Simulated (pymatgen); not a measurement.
# Solving a cubic structure from its powder pattern

Mo, with a density of 10.23 g/cm³, gives this powder pattern with X-rays of 0.4138 Å. What is its structure?

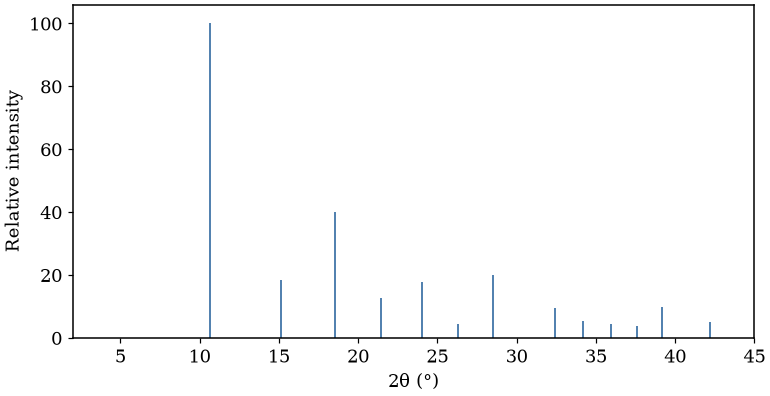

## Solution

1. With X-rays of 0.4138 Å the first seven lines stand at 2θ = 10.67°, 15.11°, 18.54°, 21.43°, 24.00°, 26.33° and 28.48°. Their sin² θ stand to each other as 2, 4, 6, 8, 10, 12 and 14, sums of three squares. Only even sums occur, and they can't be halved, since 7 isn't a sum of three squares, so the lattice is body-centred cubic, with a = 3.147 Å.
2. An atom weighs 96.0 g/mol. With the density of 10.23 g/cm³ the cell holds ρa³N_A/M = 2.00 of them, so two.
3. Two atoms a cell is one on each lattice point, so nothing is left to place.

Mo is body-centred cubic, space group Im3̄m, a = 3.147 Å. Each atom has eight neighbours at √3a/2 = 2.73 Å. (The pattern is a simulation.)

Measured cost: 2.9 s on 1 thread of Arm Neoverse N1, shared host (pymatgen, X-ray powder pattern, Mo).
